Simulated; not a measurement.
# Bands by layer and vacuum level of the (100) face of In (6-atom slab), part 2 of 3

Aim: the bands that angle-resolved photoemission would see on the (100) face of In (6-atom slab), and the vacuum level.

DFT, PBE, plane-wave PAW, default files, scalar-relativistic (the session's first sound run).

So far, work function, upper face (eV): step 3 (relaxation) 3.77.

### 4. Layer-resolved bands, DOS and potential

This is the main run. States are solved along the surface zone's path and weighed by where they lie along the normal, since photoemission sees the top layers.

File input.yaml:

```yaml
crystal:
  lattice:
    - [3.25094, 0.0, 0.0]
    - [0.0, 4.9474, 0.0]
    - [0.0, 0.0, 21.12735]
  atoms:
    - { symbol: In, position: [1.0, 1.0, 0.6893554716] }
    - { symbol: In, position: [0.5, 0.5, 0.6169536254] }
    - { symbol: In, position: [1.0, 1.0, 0.538468383] }
    - { symbol: In, position: [0.5, 0.5, 0.461531617] }
    - { symbol: In, position: [1.0, 1.0, 0.3830463746] }
    - { symbol: In, position: [0.5, 0.5, 0.3106445284] }
kpoints:
  mp_grid: { grid: [12, 8, 1] }
scf:
  occupations: { method: fermi_dirac, width: 0.05 }
  n_extra_bands: 11
hamiltonian:
  xc: pbe
  pseudopotentials: { kind: paw }
output:
  forces: true
  write_potential: true
  volumetric_format: []
  efg: { contact_densities: true }
  dos:
    projected: true
    de: 0.05
    e_range: [-30, 12]
    method: { smearing: { sigma: 0.15, scheme: gaussian } }
  eigenstates:
    kpoints:
      - [0.5, 0.0, 0.0]
      - [0.46428571, 0.0, 0.0]
      - [0.42857143, 0.0, 0.0]
      - [0.39285714, 0.0, 0.0]
      - [0.35714286, 0.0, 0.0]
      - [0.32142857, 0.0, 0.0]
      # [... 40 more points ...]
      - [0.5, 0.1, 0.0]
      - [0.5, 0.05, 0.0]
    e_range: [-8.0, 4.0]
    unfold:
      supercell_matrix: [[1, 0, 0], [0, 1, 0], [0, 0, 1]]
      layers:
        axis: 3
        edges: [0.121316, 0.422289, 0.422389, 0.577611, 0.577711, 0.878683]
```

Command:

```sh
dft run input.yaml --threads 4 --pin off --max-ram 12288MiB --backend cpu --events-out ev --progress --plain --runs-dir out
```

Numbers of over 12 decimals in the logs are rounded to 6 here.

The program printed:

```text
[...]
Crystal: 6 atoms, lattice volume = 339.806 Å³
Basis set: ecut = 420 eV, 6685 PW (Γ), exchange–correlation on 48×72×288 points (8 copies of the dense FFT grid, shifted against one another)
Bands: 50, of which v1, the nominal top of the filled ones, is band 39 counted from 1 (38 counted from 0)
Symmetry: 8 space group operations
[...]
k-points: 35 of 96
[...]
SCF iter   1: F=—  HF=-33586.359611 eV  |F-HF|=—  |Δ(HF+E_count)|=         —  Δρ=9.97e-4  dr2=1.04e-2  ethr=1.77e-3  ⟨swp⟩=6.8  Hψ=6794  notcnv=0  defer=27
[...]
SCF iter   6: F=-33586.352474 eV  HF=-33586.352474 eV  |F-HF|=1.64e-8  |Δ(HF+E_count)|=   1.49e-6  Δρ=3.98e-6  dr2=5.69e-8  ethr=1.28e-10  ⟨swp⟩=16.5  Hψ=15548  notcnv=0
SCF 1 converged in 6 iterations: F = -33586.352474 eV  dr2 = 5.69e-8
[...]
SCF converged after 6 iterations
Free energy (F): -33586.352474 eV
[...]
Internal energy: -33586.324293 eV  (E = F + TS)
E sigma→0 (E₀):  -33586.338384 eV
Entropy (-TS):   -0.028181 eV (-4.697 meV/atom)
Fermi energy:    2.797736 eV
[...]
--- Forces (eV/Å), atoms counted from 1 ---
  atom   1  In     0.00000000     0.00000000    -0.02524051
  atom   2  In     0.00000000     0.00000000     0.05141334
  atom   3  In     0.00000000     0.00000000    -0.10604055
  atom   4  In     0.00000000     0.00000000     0.10604055
  atom   5  In     0.00000000     0.00000000    -0.05141334
  atom   6  In     0.00000000     0.00000000     0.02524051
  max |Σ_I F_I| component: 0.00e0 eV/Å
[...]
atom   1  In V_zz =    -7.231266   η = 0.3439   by run symmetry: allowed
            electrostatic potential = -7931.046942 V   contact ρ = 1133097.720141 e/Å³
  atom   2  In V_zz =    +4.174017   η = 0.3452   by run symmetry: allowed
            electrostatic potential = -7931.098880 V   contact ρ = 1133077.729773 e/Å³
  atom   3  In V_zz =    -3.462333   η = 0.4148   by run symmetry: allowed
            electrostatic potential = -7931.118697 V   contact ρ = 1133072.593057 e/Å³
  atom   4  In V_zz =    -3.462333   η = 0.4148   by run symmetry: allowed
            electrostatic potential = -7931.118697 V   contact ρ = 1133072.593057 e/Å³
  atom   5  In V_zz =    +4.174017   η = 0.3452   by run symmetry: allowed
            electrostatic potential = -7931.098880 V   contact ρ = 1133077.729773 e/Å³
  atom   6  In V_zz =    -7.231266   η = 0.3439   by run symmetry: allowed
            electrostatic potential = -7931.046942 V   contact ρ = 1133097.720141 e/Å³
--- Band table (eV; the first three rows and the last of 35) ---
  k-point 0: bands = [... 35 lower, 0.0440, 0.4808, 1.5325, 2.2542, 3.1374, 3.3025, 3.7997, 5.2428, ... 7 higher]
  k-point 1: bands = [... 35 lower, -0.6694, 1.1868, 1.8978, 1.9321, 3.2222, 3.5904, 4.4552, 5.0176, ... 7 higher]
  k-point 2: bands = [... 35 lower, -1.5983, 0.7892, 1.1533, 2.9989, 3.2122, 4.2091, 5.2480, 5.6144, ... 7 higher]
  k-point 34: bands = [... 35 lower, -0.2499, 0.7186, 0.7186, 0.9266, 0.9266, 2.1735, 2.1735, 3.8145, ... 7 higher]
```

Run time: 22 s. Hardware: 4 threads of Arm Neoverse V1, shared host; peak memory 1.1 GiB; 83 s of CPU time.

This step gave:

```yaml
free_energy: -33586.3525 eV
energy_at_zero_smearing: -33586.3384 eV
smearing_term_ts: 0.02818 eV
fermi_energy: 2.798 eV
share_of_occupied_states_in_no_projected_shell: 0.0017 of the occupied states in the window
dos_at_the_fermi_level: 3.280 states/eV/cell
work_function_upper_face: 3.692 eV
work_function_lower_face: 3.692 eV
```

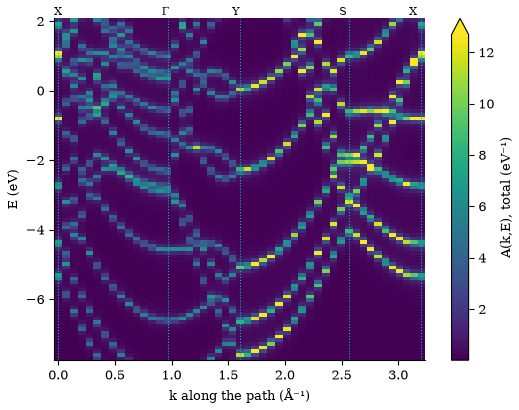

A(k,E), total over k along the path and E. Zero: Fermi level.

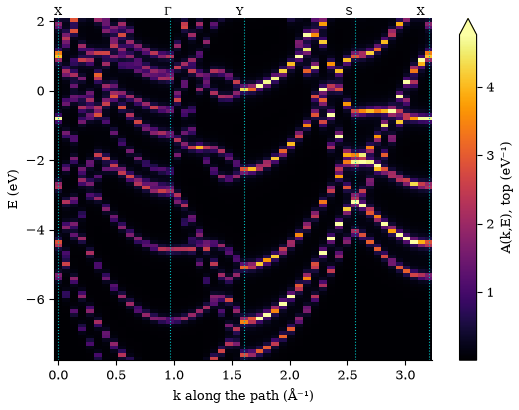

A(k,E), top over k along the path and E. Zero: Fermi level.

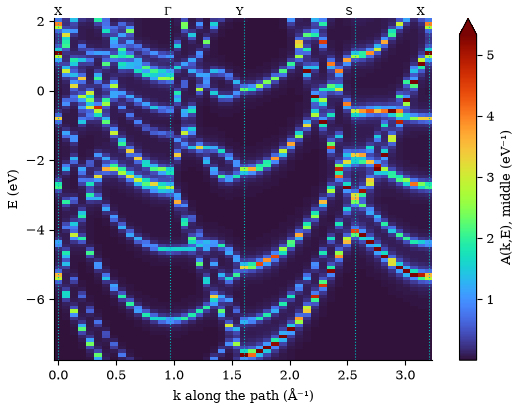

A(k,E), middle over k along the path and E. Zero: Fermi level.

Peaks of A(k,E) at the labelled points: for each region the eleven nearest the zero at most, each over 6 % of that point's highest, and the highest may be left out; weight and spread sum the levels within three half widths or 0.3 eV, so near peaks share levels. Peaks of the spectral function, the first 40 of 81 rows:

```csv
point,weight on,E (eV),A (1/eV),weight near the peak,rms spread of levels (eV)
X,total,-5.34,12.77,2,0
X,total,-4.4,12.79,2,0
X,total,-2.74,12.65,2,0
X,total,-0.8,12.78,2,0
X,total,0.94,13.92,4,0.071
X,total,1.08,14.07,4,0.071
X,total,1.88,12.91,2,0
X,top,-5.34,3.058,0.478,0
X,top,-4.4,5.349,0.838,0
X,top,-2.74,4.29,0.678,0
X,top,-0.8,4.71,0.738,0
X,top,0.94,5.513,1.268,0.067
X,top,1.08,3.39,1.268,0.067
X,top,1.88,3.039,0.467,0
X,middle,-5.34,6.649,1.044,0
X,middle,-4.4,2.082,0.323,0
X,middle,-2.74,4.072,0.644,0
X,middle,-0.8,3.348,0.524,0
X,middle,0.96,2.98,1.463,0.06
X,middle,1.08,7.284,1.463,0.06
X,middle,1.88,6.827,1.064,0
Γ,total,-2.92,6.959,2,0.083
Γ,total,-2.76,6.934,2,0.083
Γ,total,-2.32,6.501,1,0
Γ,total,-1.26,6.377,1,0
Γ,total,-0.54,6.425,1,0
Γ,total,0.34,6.983,2,0.083
Γ,total,0.5,6.975,2,0.083
Γ,total,1,6.492,1,0
Γ,top,-2.92,2.76,0.628,0.079
Γ,top,-2.76,1.612,0.628,0.079
Γ,top,-2.32,1.57,0.24,0
Γ,top,-1.26,2.75,0.432,0
Γ,top,-0.54,2.496,0.389,0
Γ,top,0.34,2.168,0.634,0.082
Γ,top,0.5,2.266,0.634,0.082
Γ,top,1,2.661,0.412,0
Γ,middle,-2.92,1.435,0.742,0.071
Γ,middle,-2.76,3.705,0.742,0.071
Γ,middle,-2.32,3.357,0.52,0
```

The DOS has structure finer than the step of the table below, so its rows give means over 2 eV, whole bins alone (the curve runs from -16.8 to 3.42 eV). Peaks (eV: height): total -14.6: 124; In 5p -0.7: 3.39, 0.5: 3.38, 1.4: 2.78, 2.9: 3.97; In 5s -4.5: 1.96, -4.1: 1.86, -2.8: 1.63, -2.1: 1.48; In 4d -14.6: 123.

The DOS by E, zero at the Fermi level; means over each step; values in states/eV/cell:

```csv
E (eV),total,In 5p,In 5s,In 4d
-14,29.8,0.0671,0.0253,29.7
-12,0,0,0,0
-10,0.0744,0.0154,0.0589,0
-8,1.03,0.466,0.560,0.00375
-6,1.73,0.836,0.872,0.0133
-4,2.27,0.862,1.38,0.0187
-2,2.39,1.47,0.881,0.0120
0,3.30,2.48,0.744,0.0154
2,3.69,2.84,0.636,0.0133
```

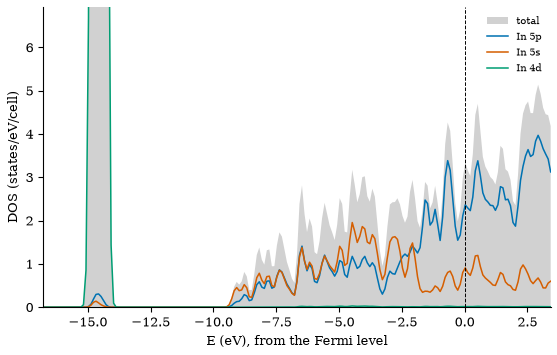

DOS, plotted against E. The peaks of deep states run off the scale.

Simulated valence spectra by photon energy, shown to 13 eV, since a deeper line would dwarf them at some energies; the 100 % can be that line's tail at the edge; this run's widths, added to any smearing of the DOS itself: Gaussian 0.6 eV, Lorentzian 0.05 eV plus 0.08 an eV of depth. Intensity against binding energy, zero at the Fermi level; values in % of the maximum within 13 eV:

```csv
binding energy (eV),21.2 eV,40.8 eV,1486.7 eV,5950 eV
0,43.6,2.00,4.68,15.3
2,57.6,2.87,7.93,29.4
4,39.3,3.78,10.1,38.9
6,32.8,4.62,8.69,26.7
8,17.6,6.77,9.15,19.9
10,1.92,13.2,13.4,14.8
12,-,41.1,41.0,41.2
```

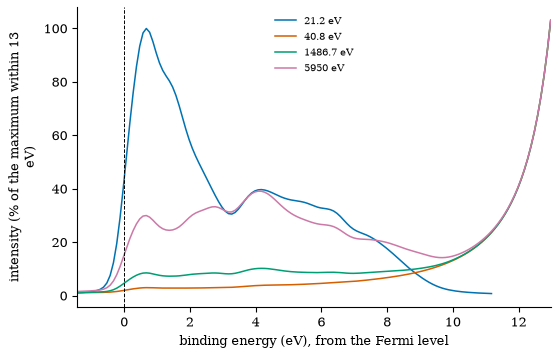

Intensity, plotted against binding energy.

Maxima picked by a test of local sharpness, so broad peaks and shoulders can be missing; peaks within 0.45 eV of a curve's cut are left out. Valence peaks, by row:

```csv
photon energy (eV),binding energy (eV),height (% of the maximum within 13 eV),main shell,its share (%)
21.2,4.15,39.73,In 5p,96.66
21.2,0.7,100,In 5p,99.44
40.8,14.55,625.9,In 4d,99.99
1487,14.55,619.5,In 4d,99.96
1487,4.2,10.24,In 5s,54
1487,0.65,8.556,In 5p,51.08
5950,14.55,617.9,In 4d,99.83
5950,4.1,39.16,In 5s,77.32
5950,2.75,33.33,In 5s,76.37
5950,0.65,30.06,In 5p,50.56
```

The planar mean, electrostatic potential oscillates, so the rows of the table below give means over windows of 1.61 Å about each position, cut where the curve ends. Its maxima inside the range that stand out by 2 % of the span (Å: eV): 7.3: -4.89, 8.9: -3.60, 10.6: -3.86, 12.2: -3.60, 13.8: -4.89. Its minima: 6.7: -6.17, 8.1: -6.38, 9.7: -6.22, 11.4: -6.22, 13.1: -6.38, 14.4: -6.17.

From the Fermi level. Table of planar mean, electrostatic potential by z; means over each step:

```csv
z (Å),"planar mean, electrostatic potential (eV)"
0.81,3.69
2.42,3.69
4.02,3.59
5.63,-0.227
7.24,-5.68
8.85,-5.04
10.46,-5.17
12.07,-5.03
13.68,-5.71
15.29,-1.35
16.90,3.53
18.51,3.69
20.12,3.69
```

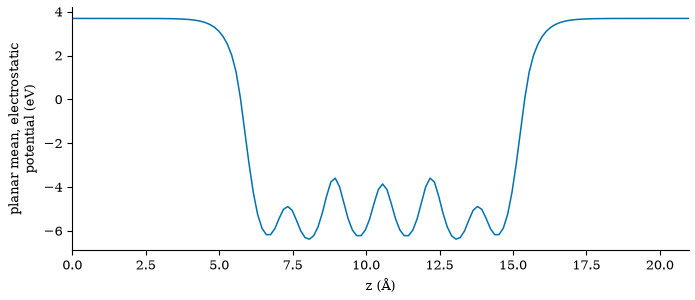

Planar mean, electrostatic potential against z.

Sums over each group's atoms; left-over states aren't shared out by site. Site centres, by row:

```csv
group,element,shell,occupied states,centre of occupied part (eV),centre up to the window's top (eV)
layer 1,In,5s,1.48,-4.338,-3.418
layer 1,In,5p,1.473,-2.923,-0.05602
layer 1,In,4d,9.989,-14.57,-14.56
layer 2,In,5s,1.324,-4.514,-2.919
layer 2,In,5p,1.685,-3.546,-1.085
layer 2,In,4d,9.986,-14.53,-14.52
layer 3,In,5s,1.291,-4.534,-2.94
layer 3,In,5p,1.719,-3.642,-1.19
layer 3,In,4d,9.985,-14.52,-14.5
middle,In,5s,1.291,-4.534,-2.94
middle,In,5p,1.719,-3.642,-1.19
middle,In,4d,9.985,-14.52,-14.5
other layers,In,5s,2.803,-4.421,-3.167
other layers,In,5p,3.158,-3.255,-0.5228
other layers,In,4d,19.98,-14.55,-14.54
```

Window up to 3.4 eV. Shell moments, by row:

```csv
element,shell,occupied states an atom,centre of occupied part (eV),rms width of occupied part (eV),centre up to the window's top (eV),rms width up to the window's top (eV)
In,5s,1.365,-4.457,2.367,-3.091,3.313
In,5p,1.626,-3.392,2.795,-0.7299,3.361
In,4d,9.987,-14.54,0.5018,-14.53,0.6799
```

Table of broadened DOS, unweighted empty DOS by E, zero at the Fermi level; read off at these points:

```csv
E (eV),"broadened DOS, unweighted empty DOS (states/eV/cell)"
-0.93,5.2e-4
-0.72,0.00781
-0.53,0.0670
-0.23,0.628
-0.03,1.56
0.17,2.68
0.38,3.49
0.57,3.74
0.78,3.54
1.07,3.19
1.27,3.19
1.48,3.22
1.68,3.14
1.88,3.08
2.08,3.33
2.38,4.14
2.58,4.52
2.77,4.68
```

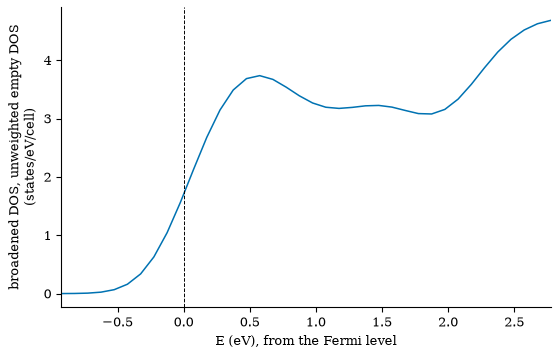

Broadened DOS, unweighted empty DOS against E.

Recipe: projected DOS times atomic cross section and asymmetry factor (unpolarised light, 54.7° from the beam), occupied states only, Fermi edge at 77 K, a Lorentzian width of 0.05 eV growing by 0.08 eV per eV of binding energy, and a resolution of 0.6 eV. Each atom is damped by exp[−depth/(λ cos θ)], θ = 60° from the normal, λ from the universal curve. Curves are cut 10 eV under the photon energy, above any shell that the free atom's threshold puts out of reach, or at the lower edge of the window: 11.2 eV at 21.2 eV, 16.8 eV at 40.8 eV, 16.8 eV at 1486.7 eV and 16.8 eV at 5950 eV. Matrix elements of the solid and inelastic losses aren't modelled, nor non-dipole terms, which matter above 3 keV.

How the area divides among the shells (%):

```csv
shell,21.2 eV,40.8 eV,1486.7 eV,5950 eV
In 5s,1.8,0.2,2.1,10.4
In 5p,98.2,0.3,1.2,3.8
In 4d,0.0,99.5,96.6,85.7
```

Cross sections used, in Mb an electron:

```csv
shell,21.2 eV,40.8 eV,1486.7 eV,5950 eV
In 5s,0.0079,0.041,5.0e-4,3.6e-5
In 5p,0.37,0.050,2.4e-4,1.1e-5
In 4d,-,2.9,0.0031,4.1e-5
```

Regions along c: top from 12.2 to 18.6 Å, middle from 8.9 to 12.2 Å.

States with weight above 0.08 nearest the zero at X of the zone, within the window kept, -8.0 to 2.1 eV (levels that the program groups as degenerate share a row):

```csv
E (eV),"weight, total","weight, top","weight, middle"
-5.34,2.00,0.48,1.04
-4.40,2.00,0.84,0.32
-2.73,2.00,0.68,0.64
-0.80,2.00,0.74,0.52
0.95,2.00,0.83,0.34
1.09,2.00,0.44,1.12
1.88,2.00,0.47,1.06
```

States with weight above 0.08 nearest the zero at Γ of the zone, within the window kept, -8.0 to 2.1 eV (levels that the program groups as degenerate share a row):

```csv
E (eV),"weight, total","weight, top","weight, middle"
-6.60,1.00,0.34,0.33
-4.58,1.00,0.37,0.26
-2.92,1.00,0.41,0.17
-2.75,1.00,0.22,0.57
-2.32,1.00,0.24,0.52
-1.26,1.00,0.43,0.14
-0.54,1.00,0.39,0.22
0.34,1.00,0.31,0.38
0.51,1.00,0.33,0.35
1.00,1.00,0.41,0.17
```

States with weight above 0.08 nearest the zero at Y of the zone, within the window kept, -8.0 to 2.1 eV (levels that the program groups as degenerate share a row):

```csv
E (eV),"weight, total","weight, top","weight, middle"
-7.58,2.00,0.48,1.03
-6.62,2.00,0.85,0.30
-5.06,2.00,0.66,0.69
-2.30,2.00,0.69,0.63
0.06,2.00,0.79,0.41
```

States with weight above 0.08 nearest the zero at S of the zone, within the window kept, -8.0 to 2.1 eV (levels that the program groups as degenerate share a row):

```csv
E (eV),"weight, total","weight, top","weight, middle"
-4.08,2.00,0.49,1.02
-3.22,2.00,0.84,0.32
-3.05,2.00,0.48,1.03
-2.08,2.00,0.88,0.25
-1.87,2.00,0.66,0.68
-0.62,2.00,0.64,0.71
1.02,2.00,0.69,0.63
```

The largest force component on a free atom is 0.051 eV/Å, a little over the usual target of 0.03 eV/Å. The work function differs by 0.08 eV from that of the relaxation's coarser mesh, a measure of the mesh error. At the Fermi level the DOS is 3.28 states/eV a cell, and on the broadened curves In 5p holds 71 % of the total there.

(Part 2 of 3 ends here.)

[Logs are printed without paths, hosts, clocks, repeated set-up lines and the standing remarks that a program may print on its own settings, such as how far it seeks lower states.]

[Hosts, paths, dates, database ids (printed as entryN), source tags and the programs' standing remarks are cut or masked in the printed files.]

[Maps of the electrostatic potential energy from the program leave out the sawtooth potential of an applied field or a dipole correction, so their vacuum need not be flat; work functions include it.]
